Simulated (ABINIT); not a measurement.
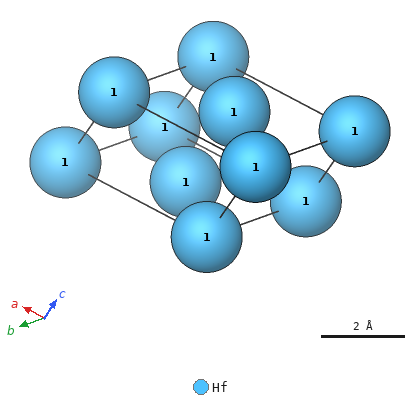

Figure 1. The input geometry (spheres-only view of the cell 2 times as large as that of the calculation, set on its symmetry axes, seen at an oblique angle; atoms are numbered from 1 in the order of the input).

**Run report: Hf, fields calculation**

The run: fields calculation of Hf (P-1, 1 atom in the cell). Method and program: Kohn-Sham DFT of a periodic cell, LDA, DFT+U, JTH PAW LDA v2.0, no spin polarisation (ABINIT 10.8.3).

The structure derives from an entry of the Crystallography Open Database.

Input file
```
pp_dirpath "./"
pseudos "Hf.LDA_PW-JTH.xml"

structure "poscar:POSCAR"
natom 1
chkprim 0
chksymtnons 0
tolsym 1.0e-6

ecut 17.0
pawecutdg 34.0

kptopt 2
ngkpt 6 6 6
nshiftk 1
shiftk 0.5 0.5 0.5
chksymbreak 0

ixc 7

nband 10
occopt 6
tsmear 0.05 eV

usepawu 1
lpawu 2
upawu 2.0 eV
jpawu 0.9 eV
usedmatpu 20
dmatpawu
    0.00013   0.00303   0.00143   0.00360  -0.00623
    0.00303   0.07296   0.03444   0.08661  -0.14987
    0.00143   0.03444   0.01626   0.04088  -0.07075
    0.00360   0.08661   0.04088   0.10281  -0.17790
   -0.00623  -0.14987  -0.07075  -0.17790   0.30784

nsym 1

nstep 100
tolvrs 1.0e-7
diemix 0.3

iomode 3
prtwf 0
prteig 0
prtebands 0
enunit 2
prtden 1
prtvha 1
prtvclmb 1
prtpot 1
```

File POSCAR
```
Hf
1.0
    0.0062760000      2.2158380000      2.2383120000
    2.1986340000     -0.0242310000      2.2688190000
    2.1696130000      2.2173240000      0.0047900000
Hf
1
Direct
    0.0000000000      0.0000000000      0.0000000000  Hf
```

Launched with:
```bash
abinit run.abi > log 2>&1
```

Log
```
.Version 10.8.3 of ABINIT
 Symmetries : space group P1 (#  1); Bravais aP (primitive triclinic)
================================================================================
 Values of the parameters that define the memory need of the present run
     intxc =       0    ionmov =       0      iscf =      17    lmnmax =      18
     lnmax =       6     mgfft =      24  mpssoang =       3    mqgrid =    3001
     natom =       1  nloc_mem =       2    nspden =       1   nspinor =       1
    nsppol =       1      nsym =       1    n1xccc =       1    ntypat =       1
    occopt =       6   xclevel =       1
       mpw =         516          nfft =       13824          nkpt =         108
 PAW method is used; the additional fine FFT grid is defined by:
   mgfftf=        32    nfftf =     32768
================================================================================
================================================================================

--------------------------------------------------------------------------------
------------- Echo of variables that govern the present computation ------------
--------------------------------------------------------------------------------
 -outvars: echo values of preprocessed input variables --------
            acell      1.0000000000E+00  1.0000000000E+00  1.0000000000E+00 Bohr
              amu      1.78490000E+02
          chkprim           0
      chksymbreak           0
      chksymtnons           0
           diemix      3.00000000E-01
         dmatpawu        0.00013    0.00303    0.00143    0.00360   -0.00623
                         0.00303    0.07296    0.03444    0.08661   -0.14987
                         0.00143    0.03444    0.01626    0.04088   -0.07075
                         0.00360    0.08661    0.04088    0.10281   -0.17790
                        -0.00623   -0.14987   -0.07075   -0.17790    0.30784
             ecut      1.70000000E+01 Hartree
           enunit           2
              ixc           7
            jpawu      3.30743900E-02 Hartree
                       outvar_i_n : Printing only first  50 k-points.
           kptopt           2
         kptrlatt        6    0    0      0    6    0      0    0    6
          kptrlen      3.51740777E+01
            lpawu           2
            natom           1
            nband          10
            ngfft          24      24      24
          ngfftdg          32      32      32
             nkpt         108
            nstep         100
             nsym           1
           ntypat           1
                       prtocc : prtvol=0, do not print more k-points.
           occopt           6
        pawecutdg      3.40000000E+01 Hartree
        prtebands           0
           prteig           0
           prtpot           1
         prtvclmb           1
           prtvha           1
            prtwf           0
            rprim      1.1859921166E-02  4.1873269594E+00  4.2297966643E+00
                       4.1548161111E+00 -4.5789953757E-02  4.2874465393E+00
                       4.0999743692E+00  4.1901350924E+00  9.0517881431E-03
           shiftk      5.00000000E-01  5.00000000E-01  5.00000000E-01
          spgroup           1
           tolsym      1.00000000E-06
           tolvrs      1.00000000E-07
           tsmear      1.83746611E-03 Hartree
            typat      1
            upawu      7.34986444E-02 Hartree
        usedmatpu          20
          usepawu           1
           useylm           1
                       outvars : Printing only first  50 k-points.
            znucl       72.00000

================================================================================

 chkinp: Checking input parameters for consistency.

================================================================================
== DATASET  1 ==================================================================

--- !DatasetInfo
iteration_state: {dtset: 1, }
dimensions: {natom: 1, nkpt: 108, mband: 10, nsppol: 1, nspinor: 1, nspden: 1, mpw: 516, }
cutoff_energies: {ecut:  17.0, pawecutdg:  34.0, }
electrons: {nelect:   1.20000000E+01, charge:   0.00000000E+00, occopt:   6.00000000E+00, tsmear:   1.83746611E-03, }
meta: {optdriver: 0, ionmov: 0, optcell: 0, iscf: 17, paral_kgb: 0, }
...

 Exchange-correlation functional for the present dataset will be:
  LDA: Perdew-Wang 92 LSD fit to Ceperley-Alder data - ixc=7
  J.P.Perdew and Y.Wang, PRB 45, 13244 (1992)

 Real(R)+Recip(G) space primitive vectors, cartesian coordinates (Bohr,Bohr^-1):
 R(1)=  0.0118599  4.1873270  4.2297967  G(1)= -0.1216610  0.1187857  0.1191661
 R(2)=  4.1548161 -0.0457900  4.2874465  G(2)=  0.1197656 -0.1174390  0.1159241
 R(3)=  4.0999744  4.1901351  0.0090518  G(3)=  0.1228882  0.1186663 -0.1178194
 Unit cell volume ucvol=  1.4766769E+02 bohr^3
 Angles (23,13,12)=  6.11632416E+01  5.96460248E+01  5.95807758E+01 degrees

 Coarse grid specifications (used for wave-functions):

 getcut: wavevector=  0.0000  0.0000  0.0000  ngfft=  24  24  24
         ecut(hartree)=     17.000   => boxcut(ratio)=   2.16711

 Fine grid specifications (used for densities):

 getcut: wavevector=  0.0000  0.0000  0.0000  ngfft=  32  32  32
         ecut(hartree)=     34.000   => boxcut(ratio)=   2.04317

--- Pseudopotential description ------------------------------------------------
- pspini: atom type   1  psp file is ./Hf.LDA_PW-JTH.xml
 Pseudopotential format is: paw10
 basis_size (lnmax)=  6 (lmn_size= 18), orbitals=   0   0   1   1   2   2
 Spheres core radius: rc_sph= 2.41119446
 Shapefunction is SIN type: shapef(r)=[sin(pi*r/rshp)/(pi*r/rshp)]**2
 Radius for shape functions =  2.41119446
 Compensation charge density is not taken into account in XC energy/potential

   1.09709891E+03                                ecore*ucvol(ha*bohr**3)
--------------------------------------------------------------------------------

 ******************************************
 DFT+U Method used: FLL
 ******************************************

================================================================================

--- !BeginCycle
iteration_state: {dtset: 1, }
solver: {iscf: 17, nstep: 100, nline: 4, wfoptalg: 10, }
tolerances: {tolvrs: 1.00E-07, }
...

     iter   Etot(hartree)      deltaE(h)  residm     nres2
 ETOT  1  -49.883261642429    -4.988E+01 2.024E+00 7.960E-01
 ETOT  2  -50.256651338558    -3.734E-01 1.121E-01 3.788E-01
 ETOT  3  -50.255093342269     1.558E-03 1.876E-02 1.499E-01
 ETOT  4  -50.254041473870     1.052E-03 5.316E-03 3.187E-03
 ETOT  5  -50.253940364830     1.011E-04 1.960E-03 1.083E-03
 ETOT  6  -50.253922833403     1.753E-05 1.346E-03 3.594E-05
 ETOT  7  -50.253920667024     2.166E-06 1.130E-03 2.864E-05
 ETOT  8  -50.253927910435    -7.243E-06 3.234E-04 6.547E-07
 ETOT  9  -50.253928266283    -3.558E-07 5.667E-04 2.376E-07
 ETOT 10  -50.253928008574     2.577E-07 1.183E-04 9.414E-08
 ETOT 11  -50.253928033080    -2.451E-08 2.436E-04 1.917E-08
 ETOT 12  -50.253928069031    -3.595E-08 6.569E-05 9.098E-09
 ETOT 13  -50.253928058374     1.066E-08 9.782E-05 4.284E-09
 ETOT 14  -50.253928061619    -3.245E-09 4.046E-05 2.090E-09
 ETOT 15  -50.253928059627     1.992E-09 3.832E-05 1.033E-09
 ETOT 16  -50.253928060870    -1.243E-09 2.462E-05 5.255E-10
 ETOT 17  -50.253928067250    -6.380E-09 1.489E-05 2.454E-10
 ETOT 18  -50.253928068205    -9.550E-10 1.487E-05 1.203E-10
 ETOT 19  -50.253928068494    -2.887E-10 7.606E-06 5.941E-11
 ETOT 20  -50.253928066757     1.736E-09 8.943E-06 2.908E-11
 ETOT 21  -50.255107559449    -1.179E-03 6.704E-04 2.160E-02
 ETOT 22  -50.255120787905    -1.323E-05 6.196E-05 2.243E-02
 ETOT 23  -50.255120792478    -4.573E-09 6.315E-05 2.244E-02
 ETOT 24  -50.255120791894     5.838E-10 1.829E-05 2.244E-02
 ETOT 25  -50.255120791938    -4.412E-11 7.402E-06 2.244E-02
 ETOT 26  -50.255120792268    -3.297E-10 4.872E-06 2.244E-02
 ETOT 27  -50.255120792255     1.239E-11 3.151E-06 2.244E-02
 ETOT 28  -50.255120793288    -1.033E-09 2.115E-06 2.244E-02
 ETOT 29  -50.254995434387     1.254E-04 1.926E-05 6.320E-03
 ETOT 30  -50.255006280033    -1.085E-05 3.811E-06 5.279E-03
 ETOT 31  -50.255009626914    -3.347E-06 7.129E-06 5.368E-03
 ETOT 32  -50.254988103355     2.152E-05 4.744E-06 2.038E-03
 ETOT 33  -50.254985530772     2.573E-06 2.575E-06 2.896E-04
 ETOT 34  -50.254985321894     2.089E-07 2.928E-06 1.267E-04
 ETOT 35  -50.254985146003     1.759E-07 1.424E-06 7.696E-06
 ETOT 36  -50.254985113764     3.224E-08 2.336E-06 2.573E-06
 ETOT 37  -50.254985111489     2.275E-09 1.099E-06 6.816E-07
 ETOT 38  -50.254985109951     1.538E-09 1.891E-06 1.180E-07
 ETOT 39  -50.254985110085    -1.336E-10 8.951E-07 4.375E-08

 At SCF step   39       nres2   =  4.38E-08 < tolvrs=  1.00E-07 =>converged.

 Cartesian components of stress tensor (hartree/bohr^3)
  sigma(1 1)=  9.08906061E-05  sigma(3 2)= -1.95915721E-05
  sigma(2 2)=  1.26128539E-04  sigma(3 1)=  3.34844278E-05
  sigma(3 3)=  1.01171502E-04  sigma(2 1)= -2.70922092E-05

--- !ResultsGS
iteration_state: {dtset: 1, }
comment   : Summary of ground state results
lattice_vectors:
- [  0.0118599,   4.1873270,   4.2297967, ]
- [  4.1548161,  -0.0457900,   4.2874465, ]
- [  4.0999744,   4.1901351,   0.0090518, ]
lattice_lengths: [   5.95189,    5.97049,    5.86235, ]
lattice_angles: [ 61.163,  59.646,  59.581, ] # degrees, (23, 13, 12)
lattice_volume:   1.4766769E+02
convergence: {deltae: -1.336E-10, res2:  4.375E-08, residm:  8.951E-07, diffor: null, }
etotal    :  -5.02549851E+01
entropy   :   0.00000000E+00
fermie    :  -6.41672830E-02
cartesian_stress_tensor: # hartree/bohr^3
- [  9.08906061E-05,  -2.70922092E-05,   3.34844278E-05, ]
- [ -2.70922092E-05,   1.26128539E-04,  -1.95915721E-05, ]
- [  3.34844278E-05,  -1.95915721E-05,   1.01171502E-04, ]
pressure_GPa:  -3.1205E+00
xred      :
- [  0.0000E+00,   0.0000E+00,   0.0000E+00, Hf]
cartesian_forces: # hartree/bohr
- [  0.00000000E+00,   0.00000000E+00,   0.00000000E+00, ]
force_length_stats: {min:   0.00000000E+00, max:   0.00000000E+00, mean:   0.00000000E+00, }
...

 Integrated electronic density in atomic spheres:
 ------------------------------------------------
 Atom  Sphere_radius  Integrated_density
    1        2.41119          9.50801464

 ---------- DFT+U DATA ---------------------------------------------------

 ====== For Atom     1, occupations for correlated orbitals. lpawu =   2

 == Occupation matrix for correlated orbitals:

 Up component only...
     0.14183   -0.00087    0.00060   -0.00074   -0.00009
    -0.00087    0.14554   -0.00023   -0.00056    0.00050
     0.00060   -0.00023    0.09736   -0.00143   -0.00152
    -0.00074   -0.00056   -0.00143    0.14152   -0.00283
    -0.00009    0.00050   -0.00152   -0.00283    0.09681

================================================================================

 ----iterations are completed or convergence reached----

 Mean square residual over all n,k,spin=   89.886E-11; max=  89.507E-08
 reduced coordinates (array xred) for    1 atoms
       0.000000000000      0.000000000000      0.000000000000
 rms dE/dt=  4.2879E-06; max dE/dt=  6.2265E-06; dE/dt below (all hartree)
    1       0.000003771482     -0.000001471589      0.000006226541

 cartesian coordinates (angstrom) at end:
    1      0.00000000000000     0.00000000000000     0.00000000000000

 cartesian forces (hartree/bohr) at end:
    1      0.00000000000000     0.00000000000000     0.00000000000000
 frms,max,avg= 0.0000000E+00 0.0000000E+00  -1.301E-07 -1.360E-06  4.548E-07 h/b

 cartesian forces (eV/Angstrom) at end:
    1      0.00000000000000     0.00000000000000     0.00000000000000
 frms,max,avg= 0.0000000E+00 0.0000000E+00  -6.689E-06 -6.992E-05  2.339E-05 e/A
 length scales=  1.000000000000  1.000000000000  1.000000000000 bohr
              =  0.529177210544  0.529177210544  0.529177210544 angstroms
 Fermi (or HOMO) energy (hartree) =  -0.06417   Average Vxc (hartree)=  -0.43092
 Eigenvalues (hartree) for nkpt= 108  k points:
 kpt#   1, nband= 10, wtk=  0.00926, kpt=  0.0833  0.0833  0.0833 (reduced coord)
  -2.33810   -1.17302   -1.17090   -1.16988   -0.32643   -0.02160   -0.01277    0.00181
   0.08301    0.09902
      occupation numbers for kpt#   1
   2.00000    2.00000    2.00000    2.00000    2.00000    0.00000    0.00000    0.00000
   0.00000    0.00000
 prteigrs : prtvol=0 or 1, do not print more k-points.

 Fermi (or HOMO) energy (eV) =  -1.74608   Average Vxc (eV)= -11.72587
 Eigenvalues (   eV  ) for nkpt= 108  k points:
 kpt#   1, nband= 10, wtk=  0.00926, kpt=  0.0833  0.0833  0.0833 (reduced coord)
 -63.62296  -31.91959  -31.86177  -31.83413   -8.88251   -0.58786   -0.34753    0.04915
   2.25887    2.69437
 prteigrs : prtvol=0 or 1, do not print more k-points.

--- !EnergyTerms
iteration_state     : {dtset: 1, }
comment             : Components of total free energy in Hartree
kinetic             :  5.36793142368033E+00
hartree             :  6.14289432140474E+00
xc                  : -8.94921357321646E+00
Ewald energy        : -3.93413954520484E+01
psp_core            :  7.42951227396624E+00
local_psp           : -1.07256066412450E+00
PAW spherical_terms : -1.98320818354940E+01
internal            : -5.02549135058321E+01
'-kT*entropy'       : -2.83531813571169E-05
total_energy        : -5.02549418590134E+01
total_energy_eV     : -1.36750663369493E+03
...

--- !EnergyTermsDC
iteration_state     : {dtset: 1, }
comment             : '"Double-counting" decomposition of free energy'
band_energy         : -1.23341511005241E+01
Ewald energy        : -3.93413954520484E+01
psp_core            :  7.42951227396624E+00
xc_dc               : -1.11249167324677E+01
PAW spherical_terms :  5.11599425417030E+00
internal            : -5.02549567569037E+01
'-kT*entropy'       : -2.83531813571169E-05
total_energy_dc     : -5.02549851100850E+01
total_energy_dc_eV  : -1.36750781061655E+03
...

--- !EnergyTermsWithPAWCore
iteration_state     : {dtset: 1, }
comment             : 'Components of total free energy, including PAW core contributions'
Total energy        : -1.50694735781452E+04
Total energy DC     : -1.50694736213963E+04
Total energy (eV)   : -4.10061266058515E+05
Total energy DC (eV): -4.10061267235436E+05
...

 Cartesian components of stress tensor (hartree/bohr^3)
  sigma(1 1)=  9.08906061E-05  sigma(3 2)= -1.95915721E-05
  sigma(2 2)=  1.26128539E-04  sigma(3 1)=  3.34844278E-05
  sigma(3 3)=  1.01171502E-04  sigma(2 1)= -2.70922092E-05

-Cartesian components of stress tensor (GPa)         [Pressure= -3.1205E+00 GPa]
- sigma(1 1)=  2.67409395E+00  sigma(3 2)= -5.76403950E-01
- sigma(2 2)=  3.71082973E+00  sigma(3 1)=  9.85145878E-01
- sigma(3 3)=  2.97656835E+00  sigma(2 1)= -7.97080315E-01

== END DATASET(S) ==============================================================
================================================================================

 -outvars: echo values of variables after computation  --------
            acell      1.0000000000E+00  1.0000000000E+00  1.0000000000E+00 Bohr
           etotal     -5.0254985110E+01
            fcart      0.0000000000E+00  0.0000000000E+00  0.0000000000E+00
            rprim      1.1859921166E-02  4.1873269594E+00  4.2297966643E+00
                       4.1548161111E+00 -4.5789953757E-02  4.2874465393E+00
                       4.0999743692E+00  4.1901350924E+00  9.0517881431E-03
           strten      9.0890606082E-05  1.2612853899E-04  1.0117150186E-04
                      -1.9591572052E-05  3.3484427812E-05 -2.7092209241E-05
 Calculation completed.
```

Key numbers

```json
{"quantity": "outcome", "value": "converged"}
{"quantity": "space group (tolerance 0.01 Å)", "value": "P-1 (2)"}
{"quantity": "electrons treated", "value": "12"}
{"quantity": "free energy", "value": "−1367.5078 eV"}
{"quantity": "Fermi energy", "value": "−1.746 eV"}
{"quantity": "gap on the k-point mesh", "value": "none (metallic)"}
{"quantity": "pressure", "value": "−3.12 GPa"}
{"quantity": "largest force (length of the vector)", "value": "under 0.001 eV/Å"}
{"quantity": "hardware", "value": "1 thread of Arm Neoverse V2, 24 GiB of memory available, shared host"}
{"quantity": "wall time", "value": "45 s"}
{"quantity": "peak memory", "value": "0.09 GiB"}
```

Notes

Settings chosen away from the usual ones: diemix set to 0.3; kshift set to [0.5, 0.5, 0.5]; k set to [6, 6, 6] (from [10, 10, 10]). The settings depart from the standard set-up of this series, which can bear on the numbers. Spin–orbit coupling is left out, which matters for Hf.
